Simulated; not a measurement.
# ZnO (P6_3mc): In_Zn, q = −1, part 2 of 2

Aim: the structure, spin and electronic states of In_Zn in ZnO (P6_3mc) with charge −1. The model is a cell of 72 host atoms with 1 Zn taken out and 1 In put in.

Plane-wave PAW DFT, r2SCAN; relaxation and single points of a defect supercell at fixed charge in a uniform background.

So far: Set-up; Relaxing the atoms, r2SCAN.

## 2. Relaxing the atoms, r2SCAN (continued)

Level of this step: plane-wave PAW DFT, r2SCAN; relaxation of all atoms of a defect supercell at fixed charge in a uniform background; PAW set soft_1.

Step by step:

| step | energy less that of the first step (eV) | largest force component (eV/Å) |
| --- | --- | --- |
| 1 | 0.0000 | 1.8379 |
| 2 | -1.1028 | 0.8817 |
| 3 | -1.6860 | 0.0807 |
| 4 | -1.6882 | 0.0227 |
| 5 | -1.6887 | 0.0117 |

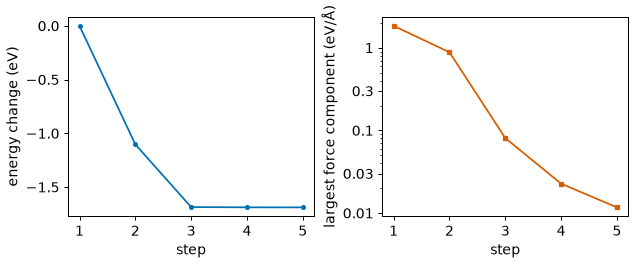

Energy and largest force along the relaxation.

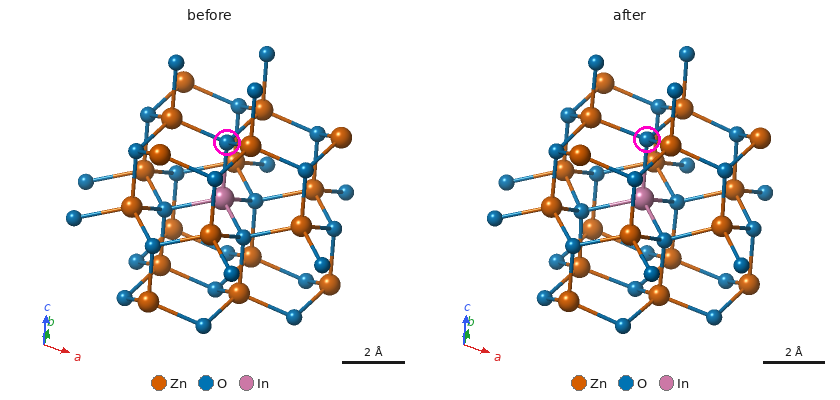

Before and after: the atoms that start within 5 Å of the centre. O40, which moves most, is ringed if it is among them.

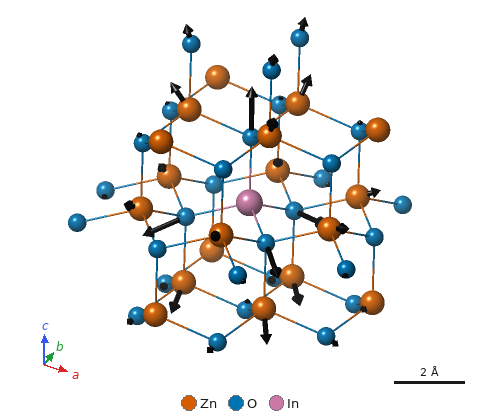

Displacements in the relaxation from the typed sites near the centre, exaggerated, the mean shift taken out; the longest in the cell stands for 0.13 Å.

The atoms that moved most (Å, from the sites as typed, ahead of the random displacement, the mean shift of all atoms taken out):

| atom | dx | dy | dz | length |
| --- | --- | --- | --- | --- |
| O40 | -0.007 | 0.003 | 0.134 | 0.134 |
| O35 | 0.099 | -0.054 | -0.059 | 0.127 |
| O43 | 0.007 | 0.111 | -0.060 | 0.127 |
| O11 | -0.091 | -0.061 | -0.060 | 0.124 |
| Zn41 | -0.001 | 0.029 | -0.074 | 0.079 |
| Zn9 | -0.023 | -0.012 | -0.074 | 0.079 |
| Zn33 | 0.027 | -0.014 | -0.073 | 0.079 |
| Zn13 | -0.039 | -0.018 | 0.055 | 0.070 |

The largest force component ends at 0.0117 eV/Å, within the tolerance of 0.02 eV/Å. The energy fell by 1.69 eV, counted from the randomly displaced start.

Neighbours of In38 at the end:

| atom | distance (Å) |
| --- | --- |
| O11 | 2.095 |
| O43 | 2.095 |
| O35 | 2.095 |
| O40 | 2.112 |
| O36 | 3.221 |
| Zn37 | 3.266 |
| Zn14 | 3.269 |
| Zn46 | 3.270 |
| Zn70 | 3.271 |
| Zn6 | 3.272 |
| Zn30 | 3.274 |
| Zn45 | 3.274 |
| Zn13 | 3.276 |
| Zn62 | 3.277 |
| Zn33 | 3.282 |
| Zn9 | 3.283 |

## 3. Single point on the relaxed structure

Defect states can disperse in a cell of this size, so the energy is taken again at a 2×2×2 shifted mesh, on the relaxed structure. This run also reports how far each state near the gap is spread.

The sampling is now a 2×2×2 shifted mesh.

Input file qm1.point/input.yaml:

```yaml
crystal:
  checkpoint: "../qm1.relax.run"
  host: checkpoint
total_charge: -1
basis:
  ecutwfc: 500
  xc_grid: 2
hamiltonian:
  xc: r2scan
  pseudopotentials: { kind: paw, paw: { folder: soft_1 } }
kpoints:
  mp_grid: { grid: [2, 2, 2], shift: [0.5, 0.5, 0.5] }
scf:
  occupations: { method: fermi_dirac, width: 0.01 }
  max_iter: 80
output:
  forces: true
  eigenvalues: true
  charged_corrections:
    epsilon: [5.3, 5.3, 5.34]
    static_epsilon: [10.07, 10.07, 10.93]
    defect_position: [0.444444, 0.555556, 0.500209]
  eigenstates: { localisation: true }
  populations: true
  band_densities: [{ bands: [v1, v1] }, { bands: [c1, c1] }]
  write_density: true
  write_potential: true
  volumetric_format: npy
checkpoint:
  read: "../qm1.relax.run"
  write: "../qm1.point.run"
  compress: false
  write_wavefunctions: false
  write_every: 100000
```

On the command line:

```
$ dft run input.yaml --threads 4 --pin off --max-ram 15073MiB --backend cpu --events-out ev --progress --plain --runs-dir out
```

Numbers of over 12 decimals in the logs are rounded to 6 here.

The program printed:

```text
[...]
crystal.checkpoint: the structure is that of <dir>, a `relax` run, at its step 5: its result, under r2scan at a charge of -1 e; 72 atoms read, 0 with a starting moment; crystal.structure_sha256 for this input is
[...]
Crystal: 72 atoms, lattice volume = 850.248 Å³
Basis set: ecut = 500 eV, 21561 PW (Γ), exchange–correlation on 144×144×160 points (8 copies of the dense FFT grid, shifted against one another)
Bands: 397, of which v1, the nominal top of the filled ones, is band 325 counted from 1 (324 counted from 0)
Symmetry: 1 space group operations
[...]
k-points: 4 of 8 (time reversal used)
[...]
Stability of the state it starts from, as read at its close in the unpolarized treatment: not read negative (Ritz values of 1 − χ₀K, real part plus size of imaginary part, from 1.0 to 1.1, by its mixing steps under no symmetry)
[...]
SCF iter   8: F=-142493.436685 eV  HF=-142493.436685 eV  |F-HF|=4.92e-9  |Δ(HF+E_count)|=   2.64e-8  Δρ=1.85e-6  dr2=3.18e-8  dr2_τ=1.93e-9  ethr=1.54e-11  ⟨swp⟩=11.5  Hψ=10442  notcnv=0
SCF 1 converged in 8 iterations: F = -142493.436685 eV  dr2 = 3.18e-8
[...]
SCF converged after 8 iterations
Free energy (F): -142493.436685 eV
[...]
Internal energy: -142493.436685 eV  (E = F + TS)
E sigma→0 (E₀):  -142493.436685 eV
Fermi energy:    9.844143 eV
[...]
--- Forces (eV/Å), atoms counted from 1 ---
  atom   1  Zn    -0.02266090    -0.01138350    -0.01211843
  atom   2  Zn    -0.00232809    -0.02578147     0.01095533
  [... 8 atoms left out ...]
  atom  11  O      0.09228203     0.09261724     0.03969031
  [... 2 atoms left out ...]
  atom  14  Zn    -0.03998715    -0.00243097     0.00320160
  [... 20 atoms left out ...]
  atom  35  O     -0.10261479     0.04606685     0.03756898
  atom  36  O      0.00268620    -0.00708260     0.04034482
  atom  37  Zn     0.04070629    -0.01420419     0.04798626
  atom  38  In     0.00348171     0.00239618    -0.01958501
  [... 1 atom left out ...]
  atom  40  O      0.01922851    -0.00149233    -0.12164882
  [... 2 atoms left out ...]
  atom  43  O     -0.03593241    -0.12604851     0.04713290
  [... 2 atoms left out ...]
  atom  46  Zn    -0.01403899     0.03371960     0.01398472
  [... 23 atoms left out ...]
  atom  70  Zn     0.04720144     0.04147034     0.01567682
  [... 2 atoms left out ...]
  max |Σ_I F_I| component: 4.25e-3 eV/Å
[...]
F Makov-Payne    = n/a  (the rows are of the electrons' constant alone; dft place-levels tells what screens the charge)
[...]
--- Band table (eV) ---
[...]
[... further k-points left out ...]
--- Löwdin populations: 72 sites ---
  site symbol       q [e]
     0     Zn     10.5383
     1     Zn     10.5371
  [... 8 atoms left out ...]
    10      O      7.1487
  [... 2 atoms left out ...]
    13     Zn     10.5450
  [... 20 atoms left out ...]
    34      O      7.1488
    35      O      7.3080
    36     Zn     10.5475
    37     In     12.1894
  [... 1 atom left out ...]
    39      O      7.1512
  [... 2 atoms left out ...]
    42      O      7.1489
  [... 2 atoms left out ...]
    45     Zn     10.5450
  [... 23 atoms left out ...]
    69     Zn     10.5401
  [... 2 atoms left out ...]
  spilling = 0.009070 (of n_electrons = 650.000000)
--- Band densities, each state counted as filled ---
  window                                       electrons  max residual (eV)  cut levels
  bands: [v1, v1]                               2.000000             1.6e-9           0
  bands: [c1, c1]                               2.000000             1.3e-4           0
```

It took 2.8 min on 4 threads of Arm Neoverse V2, shared host; peak memory 7.4 GiB.

Reading the cycles: dr2 is the Hartree energy of the density residual (eV), the measure of convergence; HF is the Harris–Foulkes estimate of the energy, which meets the free energy F at convergence.

Under r2SCAN at a 2×2×2 shifted mesh the largest force component on this structure is 0.13 eV/Å, so it isn't at rest in these settings.

From eigenstates.tsv, first k-point; energies on the run's zero. The participation number counts the atoms that a state is spread over, of 72; bands count from 0.

| spin | band | energy (eV) | occupation | participation | largest share on | share |
| --- | --- | --- | --- | --- | --- | --- |
| both | 319 | 6.667 | 2.00 | 46.3 | O63 | 0.04 |
| both | 320 | 6.672 | 2.00 | 58.4 | O15 | 0.03 |
| both | 321 | 6.679 | 2.00 | 53.9 | O44 | 0.04 |
| both | 322 | 6.819 | 2.00 | 57.5 | O51 | 0.03 |
| both | 323 | 6.893 | 2.00 | 57.2 | O55 | 0.03 |
| both | 324 | 9.474 | 2.00 | 45.7 | In38 | 0.08 |
| both | 325 | 10.226 | 0.00 | 41.4 | In38 | 0.09 |
| both | 326 | 10.555 | 0.00 | 59.8 | O19 | 0.03 |
| both | 327 | 10.745 | 0.00 | 62.4 | Zn34 | 0.03 |
| both | 328 | 11.290 | 0.00 | 54.2 | In38 | 0.04 |
| both | 329 | 11.485 | 0.00 | 58.0 | O63 | 0.03 |

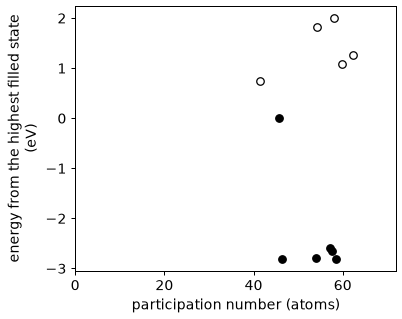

States next to the filling edge at the first k-point: energy against spread. Filled marks are occupied, open marks empty.

Under r2SCAN at the first k-point of a 2×2×2 shifted mesh, the highest filled state is spread over 46 of 72 atoms, and the lowest empty one, 0.75 eV above it, is spread over 41 of 72 atoms.

Valence electrons by atom (Löwdin), nearest atoms first, with the excess over far atoms of the same element, which can also hold differences between inequivalent host sites (the log counts sites from 0):

| atom | distance from the centre (Å) | electrons | excess |
| --- | --- | --- | --- |
| In38 | 0.01 | 12.189 | - |
| O35 | 2.09 | 7.149 | -0.178 |
| O43 | 2.09 | 7.149 | -0.177 |
| O11 | 2.10 | 7.149 | -0.178 |
| O40 | 2.12 | 7.151 | -0.175 |
| O36 | 3.22 | 7.308 | -0.018 |
| Zn70 | 3.27 | 10.540 | 0.001 |
| Zn37 | 3.27 | 10.548 | 0.008 |

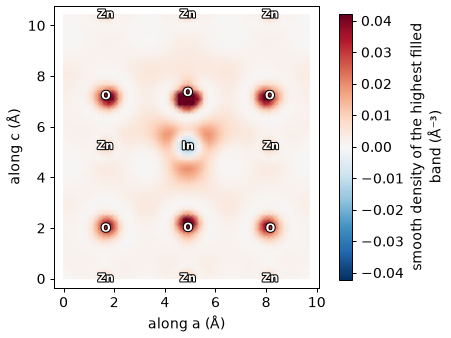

Smooth density of the highest filled band in the ac plane at fractional y = 0.556, through the centre, with atoms of Zn and O and In within 0.45 Å of it.

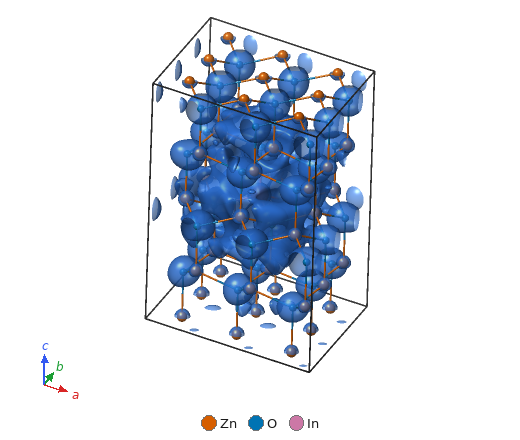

Surfaces of smooth density of the highest filled band = ±0.003 Å⁻³, which hold about 50 % of the integral of its size. The two colours are the two signs.

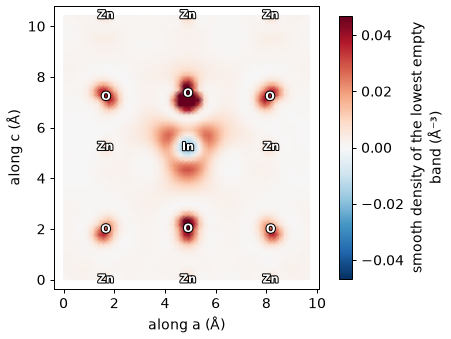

Smooth density of the lowest empty band in the ac plane at fractional y = 0.556, through the centre, with atoms of Zn and O and In within 0.45 Å of it.

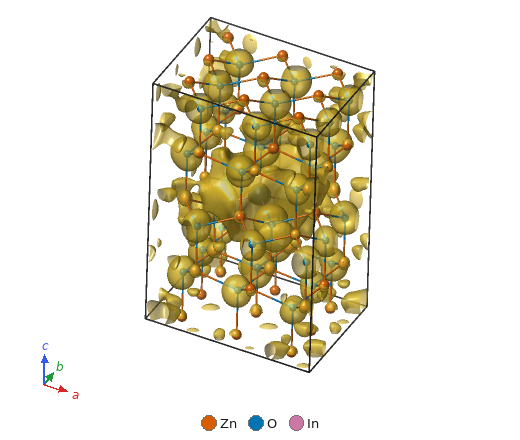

Surfaces of smooth density of the lowest empty band = ±0.0033 Å⁻³, which hold about 50 % of the integral of its size. The two colours are the two signs.

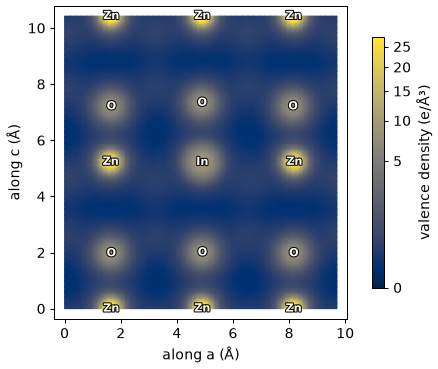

Valence density in the ac plane at fractional y = 0.556, through the centre, with atoms of Zn and O and In within 0.45 Å of it. It is the smooth field of the valence electrons, not physical close to the nuclei. The colour scale is stretched toward low values.

From the caveats of place-levels on the r2SCAN run of this state at a 2×2×2 shifted mesh, each cut to its opening words:

- charge −1: it parts from the run at its places by a charge that spreads by about 2.6 Å along one vector (1.5 Å or more is wide), by its potential at epsilon [5.3, 5.3, [...]
- charge −1: a band-filling correction moves a carrier to the host's band edge, which changes its energy by -1.637 eV
- charge −1: its alignment with the host at atomic sites is doubtful: the mean over the far sites moves by -0.0582 eV from their farther parts to their nearer, more than [...]
- charge −1: its displacements don't fall off away from the defect: farther atoms stand 0.015 Å off the host's places

## 4. Results

- charge: −1
- total moment: none, the run has no spin polarisation
- energy gained in the first finished relaxation of this state as set up: 1.69 eV, from the randomly displaced start
- largest displacement from the ideal sites: 0.13 Å
- neighbours of In38: O 2.09, O 2.09, O 2.10, O 2.11, O 3.22, Zn 3.27, Zn 3.27, Zn 3.27, Zn 3.27, Zn 3.27, Zn 3.27, Zn 3.27, Zn 3.28, Zn 3.28 Å
- move of In38 off its site: 0.00 Å
- highest filled state at the first k-point: spread over 46 of 72 atoms
- lowest empty state at the first k-point: 0.75 eV above it, spread over 41 of 72 atoms

What this shows: At charge −1 the cell relaxes by 1.69 eV from its start (a figure that depends in part on that start) in its first finished relaxation; after the last one (r2SCAN) atoms stand up to 0.13 Å from the ideal sites; at the first k-point the highest filled state is spread over 46 of 72 atoms and the lowest empty one lies 0.75 eV above it. place-levels (r2SCAN) holds charge −1 at 0 μB (lowest) and 2 μB (0.95 eV over the lowest), and puts (0/−1) at 1.29 eV (with band filling) above the valence top, with a gap of 1.23 eV. The energy fell by 1.689 eV from the randomly displaced start; against the sites as typed, O40 ends farthest off, by 0.13 Å, once the mean shift is taken out. Against a neutral run at the same places, place-levels reads the difference in charge as wide (2.59 Å where it is widest against the cell, wide from 1.46 Å); the carrier so read can be that of either run. Under r2SCAN at a 2×2×2 shifted mesh, the place-levels run that reads this state adds a band-filling term of -1.64 eV, which it does where it finds carriers beyond a band edge of the host. Limits: r2SCAN makes the gap too small and tends to spread out bound carriers; spin–orbit coupling, which can matter with heavy atoms, is left out; force components of up to 0.13 eV/Å remain in a run at the final settings.

[Logs are printed without paths, hosts, clocks, repeated set-up lines and the standing remarks that a program may print on its own settings, such as how far it seeks lower states.]

[Hosts, paths, dates, database ids (printed as entryN), source tags and the programs' standing remarks are cut or masked in the printed files.]

[A defect's name tells the site on which it was built; relaxed atoms can leave that site.]

[For some hosts the program warned that the k-mesh of the response run may be too coarse for force constants and the static dielectric constant; such warnings are not shown here.]
